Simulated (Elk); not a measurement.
**BaO: convergence and level of theory in optics**

How far do the settings move the optical read-outs of BaO? The cell comes from an older database entry, whose edges can differ from later determinations, mostly by under a per cent.

Method: DFT, PBE, all-electron APW+lo, Dirac cores, scalar-relativistic bands, independent-particle optical response without local fields, in Elk 11.2.3 (patched build).

The database entry behind the starting cell differs from later determinations by our own check (about 0.7 % short), so it need not match the best structure at ambient conditions.

## Step 1: Starting point

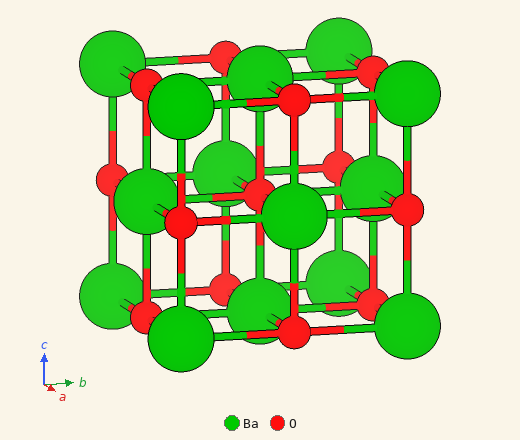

The cell as given, slightly off an axis (barium green, oxygen red). This picture shows the conventional cell, with its axes. Some periodic images of atoms are drawn too.

## Step 2: Ground state

First the ground state: is it a metal or has it a gap?

This step: DFT, PBE, all-electron APW+lo, Dirac cores, scalar-relativistic bands, ground state (Elk 11.2.3 (patched build)).

elk.in reads:

```
tasks
  0
  120

xctype
  20

nempty
  14

lorbcnd
  .true.

rgkmax
  7.0

swidth
  0.0018375

maxscl
  100

epsengy
  1e-05

sppath
  './'

avec
  0.000000000000 5.196746842721 5.196746842721
  5.196746842721 0.000000000000 5.196746842721
  5.196746842721 5.196746842721 0.000000000000

atoms
  2
  'Ba.in'
  1
  0.000000000000 0.000000000000 0.000000000000   0.000 0.000 0.000
  'O.in'
  1
  0.500000000000 0.500000000000 0.500000000000   0.000 0.000 0.000

ngridk
  11 11 11
```

The run is started by

```console
$ OMP_NUM_THREADS=4 elk
```

Numbers of over 12 decimals in the logs are rounded to 6 here.

What it wrote:

```text
┌─────────────────────────┐
│ Elk code version 11.2.3 │
└─────────────────────────┘

All units are atomic (Hartree, Bohr, etc.)

┌─────────────────────────────────────────────────┐
│ Ground-state run starting from atomic densities │
└─────────────────────────────────────────────────┘

Lattice vectors :
   0.000000000       5.196746843       5.196746843
   5.196746843       0.000000000       5.196746843
   5.196746843       5.196746843       0.000000000

Reciprocal lattice vectors :
 -0.6045306321      0.6045306321      0.6045306321
[...]
Charges :
 core                        :    38.00000000
 valence                     :    26.00000000
 interstitial                :    2.615615212
 muffin-tins (core leakage)
  species : 1 (Ba)
   atom 1                    :    53.78323840     (  0.5104364639E-05)
  species : 2 (O)
   atom 1                    :    7.601146391     ( -0.2725917043E-06)
 total in muffin-tins        :    61.38438479
 total calculated charge     :    64.00000465
 total charge                :    64.00000000
 error                       :   0.4647772343E-05

┌──────────────────────────────┐
│ Self-consistent loop stopped │
└──────────────────────────────┘

Wrote STATE.OUT
[key lines of the parts left out:]
total energy                :     -8214.7300713990
```

It took 12 s on 4 threads of Arm Neoverse V2, shared host; peak memory 0.12 GiB; 35 s of CPU time.

This step gave:

| Quantity | Value |
| --- | --- |
| total energy | -8215 Ha |
| Fermi energy | 7.225 eV |
| DOS at the Fermi level | 2.21e-9 states/eV/cell |
| gap on the k-mesh | 2.045 eV |
| direct gap on the mesh | 2.141 eV |

There is a gap, 2.05 eV on this mesh (points off the mesh can give less), so no carriers' term is needed.

## Step 3: Independent particles

The spectrum is a sum over vertical transitions between filled and empty bands at the fixed density, so many empty bands are needed.

This step: DFT, PBE, all-electron APW+lo, Dirac cores, scalar-relativistic bands, independent-particle optical response without local fields (Elk 11.2.3 (patched build)).

elk.in, as its differences from that of step 2:

```diff
@@ -1,4 +1,6 @@
 tasks
-  0
-  120
+  121
+
+optcomp
+  1 1
 
@@ -17,9 +19,7 @@
 swidth
-  0.0018375
+  0.0036749
 
-maxscl
-  100
-
-epsengy
-  1e-05
+wplot
+  400 100 0
+  0.0 0.80849
```

The run is started by

```console
$ OMP_NUM_THREADS=4 elk
```

What it wrote:

```text
┌─────────────────────────────────┐
│ Elk code version 11.2.3 started │
└─────────────────────────────────┘

Info(readinput): the functional depends on the density's gradient
 muffin-tin radial points multiplied by    2.00000
 (not where nrmtscf is given)

┌────────────────────┐
│ Current task : 121 │
└────────────────────┘

Info(dielectric):
 dielectric tensor written to EPSILON_ij.OUT
 optical conductivity written to SIGMA_ij.OUT
 for components
  i = 1, j = 1

┌──────────────────┐
│ Elk code stopped │
└──────────────────┘
```

Elapsed: 2 s, on 4 threads; peak memory 0.03 GiB.

Numbers from this step:

| Item | Value |
| --- | --- |
| electronic dielectric constant ε∞, mean over x, y and z (by symmetry where fewer were run) | 4.301 |
| main peak of Im epsilon, first axis | 7.977 eV |

The Im ε, E ∥ x has structure finer than the step of the table below, so its rows give means over 1 eV, whole bins alone (the curve runs from 0 to 21.9 eV). Peaks (eV: height): 6.8: 5.43, 8.0: 6.42, 8.5: 5.08, 14.7: 3.01, 16.4: 3.39, 18.5: 3.43, 20.1: 2.54.

Values under the direct gap are tails of Lorentzian lines. Table of Im ε, E ∥ x by photon energy; means over each step:

| photon energy (eV) | Im ε, E ∥ x |
| --- | --- |
| 1 | 0.0184 |
| 2 | 0.145 |
| 3 | 0.773 |
| 4 | 0.926 |
| 5 | 1.85 |
| 6 | 3.14 |
| 7 | 4.69 |
| 8 | 5.40 |
| 9 | 3.85 |
| 10 | 2.11 |
| 11 | 1.76 |
| 12 | 1.01 |
| 13 | 1.24 |
| 14 | 2.50 |
| 15 | 2.79 |
| 16 | 2.48 |
| 17 | 2.48 |
| 18 | 2.81 |
| 19 | 2.37 |
| 20 | 2.01 |
| 21 | 1.53 |

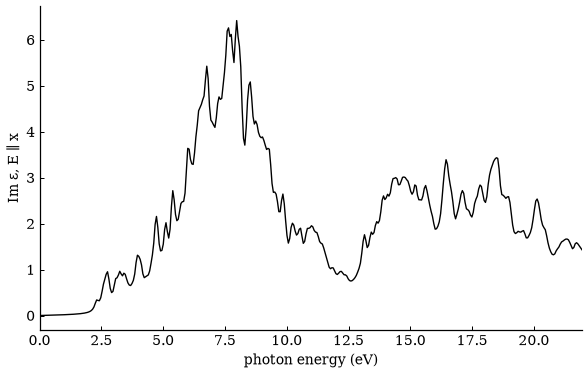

Im ε, E ∥ x against photon energy.

## Step 4: RPA with local fields

The induced potential is part of this response.

This step: DFT, PBE, all-electron APW+lo, Dirac cores, scalar-relativistic bands, RPA, optical limit (Elk 11.2.3 (patched build)).

elk.in, as its differences from that of step 3:

```diff
@@ -1,3 +1,9 @@
 tasks
-  121
+  320
+
+fxctype
+  1
+
+gmaxrf
+  2.2
```

The run is started by

```console
$ OMP_NUM_THREADS=4 elk
```

What it wrote:

```text
┌─────────────────────────────────┐
│ Elk code version 11.2.3 started │
└─────────────────────────────────┘

Info(readinput): the functional depends on the density's gradient
 muffin-tin radial points multiplied by    2.00000
 (not where nrmtscf is given)

┌────────────────────┐
│ Current task : 320 │
└────────────────────┘

Info(tddftlr):
 Dielectric tensor written to EPSILON_TDDFT_ij.OUT
 Inverse written to EPSINV_TDDFT_ij.OUT
 Macroscopic part written to EPSM_TDDFT_ij.OUT
 for components
  i = 1, j = 1

 Faraday angle parameters Δδ and Δβ written to FARADAY.OUT
 MOKE Kerr angle written to KERR_TDDFT.OUT
 Magnetic linear dichroism (MLD) spectrum written to MLD.OUT

 Note that the q-vector is zero and therefore the head of the
 tensor is a 3 × 3 matrix and the wings are 3 × ngrf matrices

┌──────────────────┐
│ Elk code stopped │
└──────────────────┘
```

The job ended after 6.8 min (4 threads; peak memory 0.1 GiB).

Read-outs, printed or worked out from the files:

```
electronic dielectric constant ε∞, mean over x, y and z (by symmetry where fewer were run) : 3.879
main peak of Im epsilon, first axis                                                        : 7.984 eV
```

The runs together. Table of Im ε by photon energy; read off at these points:

| photon energy (eV) | base run | RPA with local fields |
| --- | --- | --- |
| 0.0 | 0 | - |
| 1.0 | 0.0175 | 0.0157 |
| 2.0 | 0.0802 | 0.0726 |
| 3.0 | 0.598 | 0.537 |
| 4.0 | 1.29 | 1.18 |
| 5.0 | 1.54 | 1.38 |
| 6.0 | 3.64 | 3.23 |
| 6.8 | 5.25 | 4.90 |
| 7.0 | 4.19 | 3.80 |
| 7.6 | 6.20 | 5.69 |
| 8.0 | 6.26 | 5.97 |
| 8.5 | 5.05 | 4.72 |
| 9.0 | 3.88 | 3.55 |
| 10.0 | 1.80 | 1.71 |
| 11.0 | 1.95 | 1.78 |
| 12.0 | 0.908 | 0.882 |
| 13.0 | 1.22 | 1.11 |
| 14.0 | 2.54 | 1.53 |
| 15.0 | 2.74 | 1.77 |
| 16.0 | 1.89 | 1.16 |
| 17.0 | 2.48 | 1.15 |
| 18.0 | 2.49 | 1.22 |
| 18.5 | 3.43 | 1.46 |
| 19.0 | 2.53 | 1.47 |
| 20.0 | 2.23 | 0.882 |
| 21.0 | 1.48 | 1.45 |

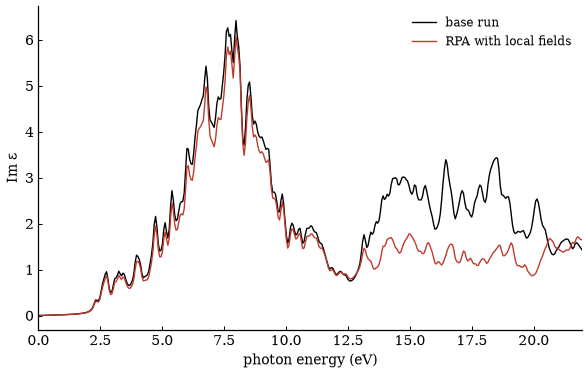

Im ε against photon energy.

ε∞ goes from 4.30 to 3.88 and the main peak stays at 7.98 eV, at 30 times the base run's time with the bands' step included (this step alone took 6.8 min, against 2 s).

The most distinct maxima of the Im ε (base run) lie at 6.77, 7.98, 8.53, 16.45 and 18.48 eV, the highest at 7.98 eV. 

## Step 5: ALDA kernel

ALDA on top of RPA lets exchange and correlation respond too.

This step: DFT, PBE, all-electron APW+lo, Dirac cores, scalar-relativistic bands, linear-response TDDFT with the ALDA kernel, optical limit (Elk 11.2.3 (patched build)).

elk.in, as its differences from that of step 4:

```diff
@@ -4,3 +4,3 @@
 fxctype
-  1
+  3
```

The run is started by

```console
$ OMP_NUM_THREADS=4 elk
```

What it wrote:

```text
┌─────────────────────────────────┐
│ Elk code version 11.2.3 started │
└─────────────────────────────────┘

Info(readinput): the functional depends on the density's gradient
 muffin-tin radial points multiplied by    2.00000
 (not where nrmtscf is given)

┌────────────────────┐
│ Current task : 320 │
└────────────────────┘

Info(tddftlr):
 Dielectric tensor written to EPSILON_TDDFT_ij.OUT
 Inverse written to EPSINV_TDDFT_ij.OUT
 Macroscopic part written to EPSM_TDDFT_ij.OUT
 for components
  i = 1, j = 1

 Faraday angle parameters Δδ and Δβ written to FARADAY.OUT
 MOKE Kerr angle written to KERR_TDDFT.OUT
 Magnetic linear dichroism (MLD) spectrum written to MLD.OUT

 Note that the q-vector is zero and therefore the head of the
 tensor is a 3 × 3 matrix and the wings are 3 × ngrf matrices

┌──────────────────┐
│ Elk code stopped │
└──────────────────┘
```

Run time: 7 min. Hardware: 4 threads; peak memory 0.09 GiB.

Numbers from this step:

| Item | Value |
| --- | --- |
| electronic dielectric constant ε∞, mean over x, y and z (by symmetry where fewer were run) | 4.024 |
| main peak of Im epsilon, first axis | 7.978 eV |

The Im ε has structure finer than the step of the table below, so its rows give means over 1 eV, whole bins alone (the curve runs from 0.0550 to 21.9 eV). Peaks (eV: height): RPA with local fields 6.8: 4.97, 8.0: 6.07, 8.5: 4.79, 15.0: 1.78; ALDA kernel 4.7: 2.22, 6.8: 5.32, 8.0: 5.88, 8.5: 4.57, 15.0: 2.06, 20.6: 2.06.

The runs together. Im ε against photon energy; means over each step:

| photon energy (eV) | RPA with local fields | ALDA kernel |
| --- | --- | --- |
| 1 | 0.0166 | 0.0181 |
| 2 | 0.132 | 0.145 |
| 3 | 0.701 | 0.781 |
| 4 | 0.834 | 0.947 |
| 5 | 1.66 | 1.90 |
| 6 | 2.80 | 3.16 |
| 7 | 4.24 | 4.47 |
| 8 | 5.08 | 4.92 |
| 9 | 3.59 | 3.47 |
| 10 | 1.99 | 1.95 |
| 11 | 1.63 | 1.63 |
| 12 | 0.992 | 0.964 |
| 13 | 1.08 | 1.08 |
| 14 | 1.40 | 1.65 |
| 15 | 1.55 | 1.85 |
| 16 | 1.30 | 1.51 |
| 17 | 1.32 | 1.40 |
| 18 | 1.22 | 1.29 |
| 19 | 1.34 | 1.49 |
| 20 | 1.07 | 1.35 |
| 21 | 1.49 | 1.79 |

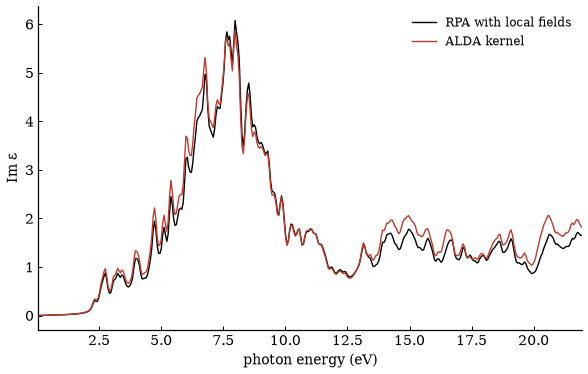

Im ε against photon energy.

Against “RPA with local fields”: ε∞ goes from 3.88 to 4.02 and the main peak stays at 7.98 eV, at about the same cost with the bands' step included (this step alone took 7 min, against 6.8 min).

## Step 6: Runs side by side

Times include the step that made the bands; memory is that of the last step alone.

Times are for 4 threads of Arm Neoverse V2, shared host. Results by setting:

| no. | run | electronic dielectric constant ε∞, mean over x, y and z (by symmetry where fewer were run) | main peak of Im epsilon, first axis (eV) | time | memory (GiB) |
| --- | --- | --- | --- | --- | --- |
| 1 | independent particles | 4.301 | 7.977 | 14 s | 0.03 |
| 2 | RPA with local fields | 3.879 | 7.984 | 7 min | 0.1 |
| 3 | ALDA kernel | 4.024 | 7.978 | 7.2 min | 0.09 |

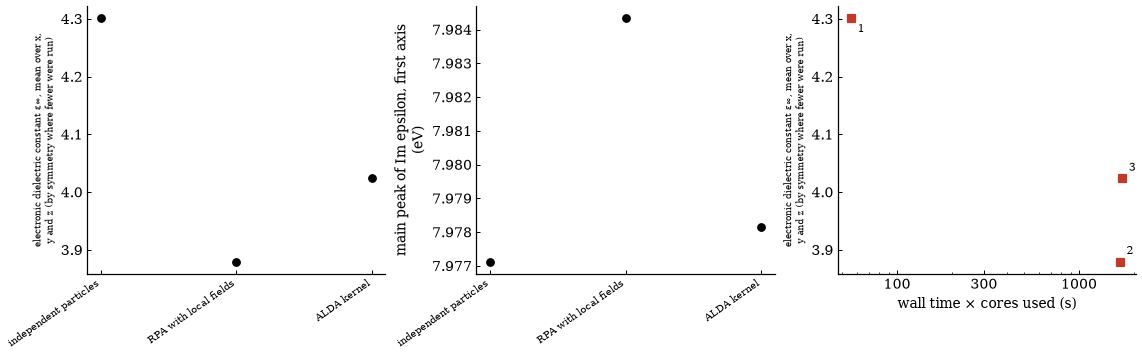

The series as plots; the last panel sets the first result against cost, with the runs numbered as in the table.

## Step 7: Outcome

- electronic dielectric constant ε∞, mean over x, y and z (by symmetry where fewer were run) (independent particles): 4.30
- main peak of Im epsilon, first axis: 7.98 eV

**Reading.** ε∞ moves most in “RPA with local fields” (-10 %) and “ALDA kernel, local fields included” (-6 %). On the mesh the gap is 2.05 eV and the least direct gap 2.14 eV, so on this mesh the band edges lie at different points. Across the runs of step 6 the electronic dielectric constant ε∞, mean over x, y and z (by symmetry where fewer were run) runs from 3.88 (RPA with local fields) to 4.30 (independent particles), while the wall time spans a factor of 31. In the base spectrum excitons and phonon-assisted transitions are missing, and so are local fields; PBE gaps are as a rule too small, which pulls the onset down and ε∞ up. Spin-orbit coupling is left out although heavy atoms are present. The sum runs over mesh points, so small or evenly spaced maxima can still be ripples of the mesh.

[Machine, clock and banner lines and Python warnings are left out of the logs.]

[Logs are printed without paths, hosts, clocks, repeated set-up lines and the standing remarks that a program may print on its own settings, such as how far it seeks lower states.]

[Hosts, paths, dates, database ids (printed as entryN), source tags and the programs' standing remarks are cut or masked in the printed files.]
